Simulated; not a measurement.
# Eu3Pd: single-point calculation

- system: Eu3Pd (R-3m, 4 atoms in the cell)
- method: DFT, LDA, PAW with the program's default frozen-core files, scalar-relativistic, spin-polarised

The structure derives from a Materials Project entry. It belongs to a series of runs on one base structure; here: free moments from the typed start, PAW files.

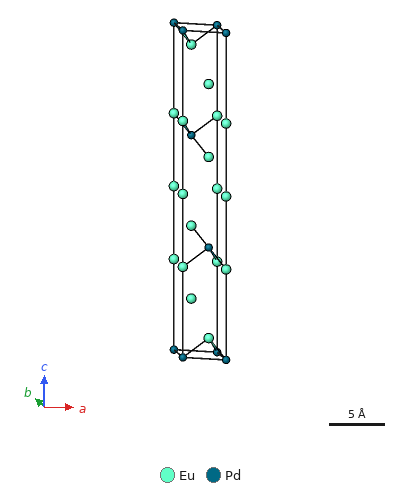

**Figure 1.** The structure (ball-and-stick view of the cell 3 times as large as that of the calculation, set on its symmetry axes, seen slightly off an axis).

The input
```yaml
crystal:
  lattice:
    - [2.0794917045, 1.2005950954, 10.0907729587]
    - [-2.0794917045, 1.2005950954, 10.0907729587]
    - [0.0, -2.4011901908, 10.0907729587]
  atoms:
    - { symbol: Eu, position: [0.276941, 0.276941, 0.276941], spin: 7.0 }
    - { symbol: Eu, position: [0.5, 0.5, 0.5], spin: 7.0 }
    - { symbol: Eu, position: [0.723059, 0.723059, 0.723059], spin: 7.0 }
    - { symbol: Pd, position: [0.0, 0.0, 0.0] }
magnetization:
  spin_polarized: true
kpoints:
  mp_grid: { grid: [6, 6, 6] }
scf:
  occupations: { method: fermi_dirac, width: 0.05 }
hamiltonian:
  xc: lda
  pseudopotentials: { kind: paw }
output:
  forces: true
  stress: true
  eigenvalues: true
```

Run on 2 threads of Arm Neoverse V1, 24 GiB of memory available, shared host.

Launch command:
```bash
dft run input.yaml --threads 2 --pin off --max-ram 6144MiB --backend cpu --events-out ev --progress --plain --runs-dir out
```

Output
```
basis.fft_grid_basis auto: the FFT boxes are laid along the combinations [[1, 0, -1], [0, 1, -1], [0, 0, 1]] of the cell's own vectors, 4.159, 4.159 and 10.373 Å long. The dense box has 30×30×72 points. Along the cell's own vectors, as sized, it would have 72×72×72, 5.76 times as many. Of the 12 symmetry operations that the crystal satisfies within crystal.symmetry.tolerance (time reversal apart; of a slab, those that keep its plane) the dense box along the cell's own vectors carries 12, and the one as laid loses 8 of those. basis.fft_grid_basis: typed keeps the cell's own vectors: state it where this run's energies or levels are differenced outside the engine with another run's, or held beside a run that keeps those vectors.
Engine: dft, aarch64-unknown-linux-gnu
Pseudopotentials: kind: paw
Pseudopotential: Eu, paw, valence charge 17, recommended cutoff 420 eV (normal), Eu.paw
Pseudopotential: Pd, paw, valence charge 18, recommended cutoff 420 eV (normal), Pd.paw
Functional definition: SPW92
  exchange = slater_x
  correlation = pw_c
Crystal: 4 atoms, lattice volume = 151.157 Å³
Basis set: ecut = 420 eV, 2901 PW (Γ), FFT grids on a1−a3, a2−a3, a3
Bands: 54, of which v1, the nominal top of the filled ones, is band 35 counted from 1 (34 counted from 0)
Symmetry: 12 space group operations
Space group: R-3m (ITA 166), of the structure as read, at distance tolerance 5.3e-5 Å
Magnetic group: BNS 166.97 (UNI 1327), of the structure as read, at distance tolerance 5.3e-5 Å
k-points: 32 of 216
Non-local potential: Eu, projectors of the file, l = 0: 3, l = 1: 2, l = 2: 2, l = 3: 3
Non-local potential: Pd, projectors of the file, l = 0: 2, l = 1: 2, l = 2: 2, l = 3: 1
PAW form: soft (Blöchl's): semilocal exchange-correlation on the pseudo side does not see the compensation charge
PAW frozen core: Eu, regenerated for the run's functional, and the local potential with it (the file was generated under x = pbe(κ = 0.804, μ = 0.2195149727645171), c = pbe(β = 0.06672455060314922))
PAW frozen core: Pd, regenerated for the run's functional, and the local potential with it (the file was generated under x = pbe(κ = 0.804, μ = 0.2195149727645171), c = pbe(β = 0.06672455060314922))
PAW one-centre angular grid: Eu, 590 points (default); XC on 64 Gauss nodes
PAW one-centre angular grid: Pd, 590 points (default); XC on 64 Gauss nodes
Initial density: superposition of atomic densities (chi_scale 0.1, normalization cell)
Starting moments: Σ|m| = 21 μB on 3 of 4 sites
Initial wavefunctions: pseudopotential atomic-orbital guess
Functional: x = slater, c = lda
SCF iter   1: F=—  HF=-32542.656130 eV  |F-HF|=—  |Δ(HF+E_count)|=         —  Δρ=7.30e-2 (↑7.30e-2 ↓4.82e-2)  dr2=2.57e1  dr2_m=1.32e0  M=21.257 μB ∫|m|=21.745 μB  β_m=0.30  ethr=3.10e-3  ⟨swp⟩=6.0  Hψ=11709  notcnv=0
Mixer restart at iter 1: flushing history
preconditioner: auto → Kerker (q_TF=auto, 2.394 Å⁻¹)  [metal: Δε(μ)=0.005 eV  Ē_g=10.363 eV  σ=0.050 eV  W_gap=0.03  n_scr=36 (ndim 8)  ℏωp=22.4 eV  f_vac=0.000  D(μ)=13.98/eV (n_scr^D=180)]
spin=Collinear: Kerker preconditioning applied to the charge; magnetization (m = ρ↑ − ρ↓) channel mixes plain (no charge-response kernel on spin).
SCF iter   2: F=—  HF=-32540.815920 eV  |F-HF|=—  |Δ(HF+E_count)|=    1.84e0  Δρ=2.83e-2 (↑2.83e-2 ↓1.49e-2)  dr2=1.92e0  dr2_m=4.84e-1  M=21.147 μB ∫|m|=21.304 μB  β_m=0.32  ethr=3.10e-3  ⟨swp⟩=3.5  Hψ=8849  notcnv=0  defer=152
SCF iter   3: F=—  HF=-32541.246027 eV  |F-HF|=—  |Δ(HF+E_count)|=   4.30e-1  Δρ=2.08e-2 (↑2.08e-2 ↓1.03e-2)  dr2=1.22e0  dr2_m=2.50e-1  M=21.220 μB ∫|m|=21.361 μB  β_m=0.66  ethr=2.78e-3  ⟨swp⟩=2.0  Hψ=4937  notcnv=0  defer=153
SCF iter   4: F=—  HF=-32542.216249 eV  |F-HF|=—  |Δ(HF+E_count)|=   9.70e-1  Δρ=1.06e-2 (↑1.06e-2 ↓2.42e-3)  dr2=3.22e-1  dr2_m=3.01e-2  M=21.505 μB ∫|m|=21.628 μB  β_m=0.67  ethr=1.77e-3  ⟨swp⟩=3.8  Hψ=7204  notcnv=0  defer=157
SCF iter   5: F=—  HF=-32542.428134 eV  |F-HF|=—  |Δ(HF+E_count)|=   2.12e-1  Δρ=3.01e-3 (↑3.01e-3 ↓2.95e-3)  dr2=4.74e-2  dr2_m=4.93e-3  M=21.585 μB ∫|m|=21.705 μB  β_m=0.83  ethr=4.66e-4  ⟨swp⟩=4.5  Hψ=8685  notcnv=0  defer=178
SCF iter   6: F=—  HF=-32542.419807 eV  |F-HF|=—  |Δ(HF+E_count)|=   8.33e-3  Δρ=1.11e-3 (↑1.11e-3 ↓8.90e-4)  dr2=7.12e-3  dr2_m=2.59e-4  M=21.620 μB ∫|m|=21.739 μB  β_m=0.92  ethr=6.87e-5  ⟨swp⟩=3.6  Hψ=7896  notcnv=0  defer=230
SCF iter   7: F=—  HF=-32542.421745 eV  |F-HF|=—  |Δ(HF+E_count)|=   1.94e-3  Δρ=9.70e-4 (↑9.70e-4 ↓4.07e-4)  dr2=2.78e-3  dr2_m=2.74e-4  M=21.605 μB ∫|m|=21.723 μB  β_m=0.81  ethr=1.03e-5  ⟨swp⟩=3.9  Hψ=7077  notcnv=0  defer=232
SCF iter   8: F=—  HF=-32542.421352 eV  |F-HF|=—  |Δ(HF+E_count)|=   3.93e-4  Δρ=5.95e-4 (↑5.95e-4 ↓2.30e-4)  dr2=9.48e-4  dr2_m=9.68e-5  M=21.603 μB ∫|m|=21.720 μB  β_m=0.73  ethr=4.03e-6  ⟨swp⟩=3.2  Hψ=6769  notcnv=0  defer=231
SCF iter   9: F=—  HF=-32542.421629 eV  |F-HF|=—  |Δ(HF+E_count)|=   2.77e-4  Δρ=2.01e-4 (↑2.01e-4 ↓1.09e-4)  dr2=2.64e-4  dr2_m=1.03e-5  M=21.601 μB ∫|m|=21.719 μB  β_m=0.86  ethr=1.37e-6  ⟨swp⟩=2.2  Hψ=6046  notcnv=0  defer=229
SCF iter  10: F=—  HF=-32542.421640 eV  |F-HF|=—  |Δ(HF+E_count)|=   1.13e-5  Δρ=5.57e-5 (↑5.57e-5 ↓3.03e-5)  dr2=2.09e-5  dr2_m=6.93e-7  M=21.602 μB ∫|m|=21.721 μB  β_m=0.92  ethr=3.82e-7  ⟨swp⟩=2.2  Hψ=5140  notcnv=0  defer=229
SCF iter  11: F=—  HF=-32542.421641 eV  |F-HF|=—  |Δ(HF+E_count)|=   4.30e-7  Δρ=1.21e-5 (↑1.21e-5 ↓9.68e-6)  dr2=8.85e-7  dr2_m=3.20e-8  M=21.603 μB ∫|m|=21.721 μB  β_m=0.96  ethr=3.03e-8  ⟨swp⟩=2.1  Hψ=5360  notcnv=0  defer=224
SCF iter  12: F=—  HF=-32542.421641 eV  |F-HF|=—  |Δ(HF+E_count)|=   2.26e-7  Δρ=9.16e-6 (↑9.16e-6 ↓5.53e-6)  dr2=4.33e-7  dr2_m=1.67e-8  M=21.603 μB ∫|m|=21.721 μB  β_m=0.98  ethr=1.28e-9  ⟨swp⟩=2.0  Hψ=5768  notcnv=0  defer=223
SCF iter  13: F=—  HF=-32542.421641 eV  |F-HF|=—  |Δ(HF+E_count)|=   1.10e-7  Δρ=7.65e-6 (↑7.65e-6 ↓1.33e-6)  dr2=1.80e-7  dr2_m=1.75e-8  M=21.603 μB ∫|m|=21.721 μB  β_m=0.90  ethr=6.28e-10  ⟨swp⟩=2.5  Hψ=5289  notcnv=0  defer=223
SCF iter  14: F=—  HF=-32542.421641 eV  |F-HF|=—  |Δ(HF+E_count)|=   1.60e-8  Δρ=6.41e-6 (↑6.41e-6 ↓9.45e-7)  dr2=1.10e-7  dr2_m=1.27e-8  M=21.603 μB ∫|m|=21.721 μB  β_m=0.79  ethr=2.60e-10  ⟨swp⟩=2.0  Hψ=4899  notcnv=0  defer=223
SCF iter  15: F=—  HF=-32542.421641 eV  |F-HF|=—  |Δ(HF+E_count)|=   1.01e-8  Δρ=1.97e-6 (↑1.97e-6 ↓6.36e-7)  dr2=8.01e-9  dr2_m=1.38e-9  M=21.603 μB ∫|m|=21.721 μB  β_m=0.79  ethr=1.60e-10  ⟨swp⟩=2.0  Hψ=5361  notcnv=0  defer=223
SCF iter  16: F=—  HF=-32542.421641 eV  |F-HF|=—  |Δ(HF+E_count)|=   2.08e-8  Δρ=8.79e-6 (↑8.79e-6 ↓5.76e-7)  dr2=1.41e-7  dr2_m=2.65e-8  M=21.603 μB ∫|m|=21.721 μB  β_m=0.69  ethr=1.16e-11  ⟨swp⟩=2.0  Hψ=5622  notcnv=0  defer=223
SCF iter  17: F=-32542.421641 eV  HF=-32542.421641 eV  |F-HF|=5.53e-9  |Δ(HF+E_count)|=   8.17e-9  Δρ=1.90e-6 (↑1.90e-6 ↓1.66e-7)  dr2=5.73e-9  dr2_m=1.25e-9  M=21.603 μB ∫|m|=21.721 μB  ethr=1.16e-11  ⟨swp⟩=8.9  Hψ=13246  notcnv=0
SCF 1 converged in 17 iterations: F = -32542.421641 eV  dr2 = 5.73e-9
  greatest PAW one-centre occupation: 1.001 electrons in one spin orbital (limit 2), on the Eu atom at site 1 (counted from 0), in its partial waves of l = 0
```

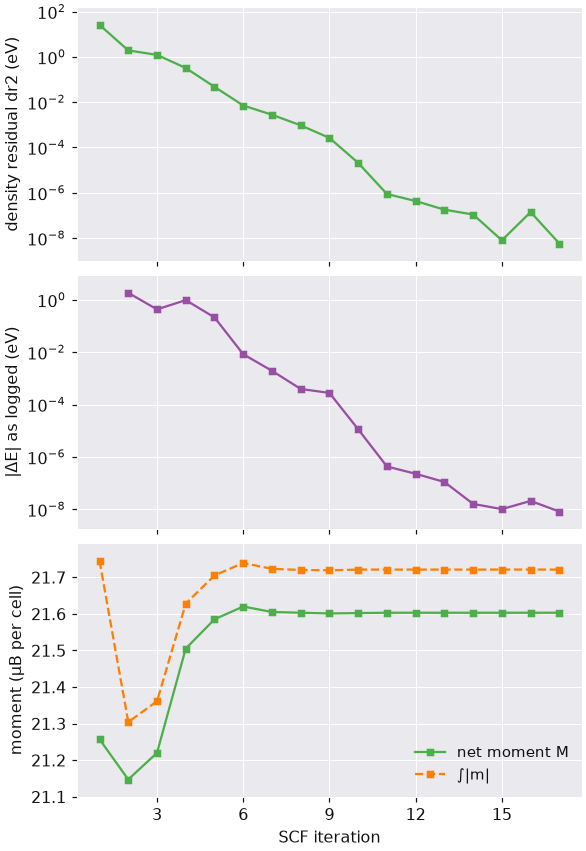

**Figure 2.** Convergence of the self-consistent field: density residual dr2, size of the energy change and magnetic moment against the SCF iteration. The residual comes down, with one marked jump up, by a factor of about 20, at step 16. The net moment goes from 21.3 to 21.6 μB per cell.

```
SCF converged after 17 iterations
Magnetization: 21.6029 μB (45.3014 up, 23.6986 down)
Absolute magnetization: 21.7216 μB (∫|ρ↑−ρ↓|, with the PAW one-centre terms)
Spin contamination: 0.0274 ħ² per cell (⟨S²⟩ above its minimum at these occupations)
Per-site moments (μB) at R_I (Å): [(6.736777418556912, 1.2153006010359901), (7.2050855115043, 1.6962576159930742), (6.736777418556911, 1.21530060103599), (-0.042276944960650126, 1.21530060103599)]
Free energy (F): -32542.421641 eV
Harris-Foulkes:  -32542.421641 eV  (|F-HF|=5.53e-9)
Internal energy: -32542.375521 eV  (E = F + TS)
E sigma→0 (E₀):  -32542.398581 eV
Entropy (-TS):   -0.046120 eV (-11.530 meV/atom)
Fermi energy:    9.076779 eV
--- Per-component energies (eV) ---
  E_band       = -474.177860
  E_kinetic    = 1567.929372
  E_local      = -10975.750285  (includes V_loc(G=0)·N_el)
  E_nonlocal   = 1662.454866
  E_hartree    = 4551.118003
  E_xc         = -691.330818
  E_vxc        = -814.297492  (∫ρ·V_xc dr)
  E_paw        = -22190.648318  (= ΣΔE_a)
  E_vpaw       = -1016.758510  (= ΣTr[D̂ρ^β])
  E_aug_tail   = 0.000194  (compensation charges beyond the density's cutoff)
  E_ewald      = -6470.233934
  E_core_change = 4.085399  (= ΣΔE_core)
  E_smearing   = -0.046120  (= −TS)
  E_closure    = 0.000000  (closes the sum)
  Σ components = -32542.421641   (vs F -32542.421641, Δ=0.00e0)
--- Forces (eV/Å), atoms counted from 1 ---
  atom   1  Eu     0.00000000     0.00000000     0.44615728
  atom   2  Eu    -0.00000000     0.00000000     0.00000000
  atom   3  Eu     0.00000000    -0.00000000    -0.44615728
  atom   4  Pd    -0.00000000     0.00000000     0.00000000
  max |Σ_I F_I| component: 5.55e-17 eV/Å
--- Stress (GPa, compression-positive) ---
       -3.769899      -0.000000      -0.000000
       -0.000000      -3.769899      -0.000000
       -0.000000      -0.000000      -3.855746
  P = ⅓ Tr σ = -3.7985 GPa (-37.985 kbar)
--- Band table (eV; the first three rows and the last of 64) ---
  k-point 0 ↑: bands = ["-75.2519", "-41.0677", "-41.0481", "-41.0481", "-32.5784", "-32.2295", "-32.2210", "-11.4146", "-11.2722", "-11.2722", "-11.1003", "-10.9417", "-10.9280", "-10.9280", "-10.8959", "-10.8959", "4.4952", "5.7381", "5.8427", "5.8427", "5.9578", "5.9578", "6.3177", "6.6540", "8.5406", "8.5795", "8.6086", "8.6204", "8.6204", "8.6450", "8.6450", "8.6762", "8.6960", "8.7024", "8.7230", "8.7230", "8.7579", "8.7987", "8.7987", "8.8005", "8.8005", "8.8055", "8.8055", "8.8357", "8.8382", "9.7033", "9.7908", "10.6333", "10.6333", "10.7514", "10.7514", "11.6473", "11.6473", "11.6639"]
  k-point 1 ↑: bands = ["-75.2519", "-41.0676", "-41.0487", "-41.0482", "-32.5762", "-32.2265", "-32.2197", "-11.4066", "-11.3213", "-11.2835", "-11.0833", "-10.9767", "-10.9479", "-10.9390", "-10.9374", "-10.9090", "4.9273", "5.7499", "5.8235", "5.8923", "5.9136", "6.0634", "6.6407", "7.2246", "8.5466", "8.5821", "8.5875", "8.6137", "8.6286", "8.6467", "8.6510", "8.6681", "8.6930", "8.7107", "8.7124", "8.7270", "8.7654", "8.7795", "8.7851", "8.7922", "8.7983", "8.8027", "8.8109", "8.8110", "8.8483", "9.4968", "9.6638", "10.3152", "10.5520", "10.9337", "11.0855", "11.1507", "11.4795", "11.6745"]
  k-point 2 ↑: bands = ["-75.2518", "-41.0672", "-41.0499", "-41.0485", "-32.5717", "-32.2202", "-32.2170", "-11.4140", "-11.3904", "-11.3059", "-11.0814", "-11.0537", "-11.0128", "-10.9606", "-10.9554", "-10.9358", "5.5724", "5.7631", "5.9825", "6.1009", "6.2428", "6.3031", "7.3729", "7.8443", "8.5705", "8.5808", "8.5919", "8.6123", "8.6157", "8.6391", "8.6626", "8.6812", "8.6987", "8.7256", "8.7311", "8.7454", "8.7488", "8.7698", "8.7740", "8.7746", "8.7847", "8.8063", "8.8180", "8.8195", "8.8374", "9.2148", "9.4957", "9.9082", "10.1576", "10.3023", "10.7119", "11.0896", "11.7891", "12.1033"]
  k-point 31 ↓: bands = ["-75.3003", "-41.1163", "-41.0958", "-41.0958", "-29.5778", "-29.3224", "-29.3109", "-9.1528", "-8.9388", "-8.9388", "-8.8703", "-8.7500", "-8.7112", "-8.7112", "-8.6689", "-8.6689", "5.1606", "5.8316", "5.9425", "5.9425", "6.0115", "6.0115", "6.1742", "7.9946", "9.8862", "11.0559", "11.2077", "11.2077", "11.7040", "11.7040", "11.7940", "12.6339", "12.6339", "12.8197", "12.8511", "12.8528", "12.8528", "12.9701", "12.9701", "13.0193", "13.1048", "13.1704", "13.2039", "13.2039", "13.2669", "13.2669", "13.2900", "13.3020", "13.3057", "13.3057", "13.3574", "13.3574", "13.3657", "13.3718"]
```

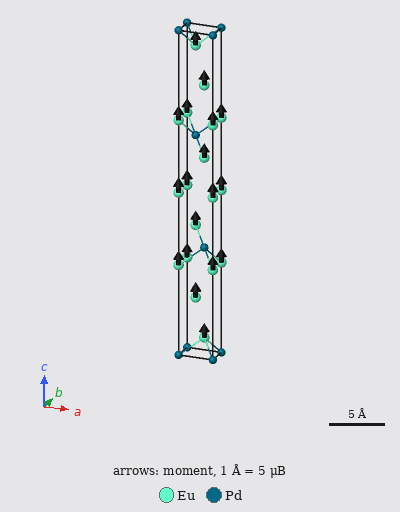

**Figure 3.** Magnetic moments of the sites as black arrows (ball-and-stick view of the cell 3 times as large as that of the calculation, set on its symmetry axes, seen slightly off an axis); small moments hardly show. The run is collinear, so the axis drawn is arbitrary. Site moments: Eu2 (7.21 μB); Eu1, Eu3 (6.74 μB). They are counted near the atoms and needn't add up to the moment of the cell. Atoms are counted from 1 in the order of the input.

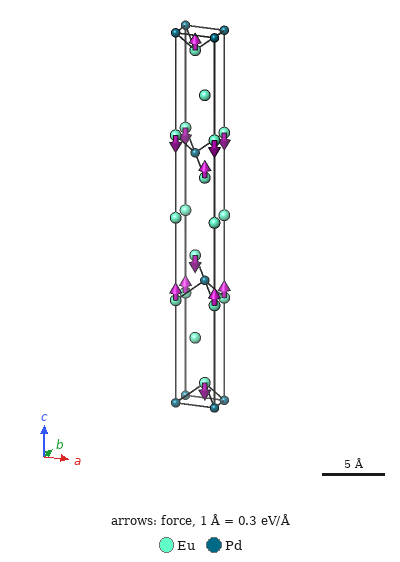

**Figure 4.** Forces on the atoms as pink arrows (ball-and-stick view of the cell 3 times as large as that of the calculation, set on its symmetry axes, seen slightly off an axis). The largest act on Eu1, Eu3 (0.45 eV/Å). Atoms are counted from 1 in the order of the input and aren't labelled in the picture. The geometry is not a stationary point of this energy.

Summary

```tsv
quantity	value
outcome	converged
space group (tolerance 0.01 Å)	R-3m (166)
electrons treated	69
free energy	−32542.4216 eV
Fermi energy	9.077 eV
net moment of the cell	21.60 μB
integrated absolute moment	21.72 μB
pressure	−3.80 GPa
largest force (length of the vector)	0.446 eV/Å
wall time	35 s (CPU time 65 s)
peak memory	0.69 GiB
```
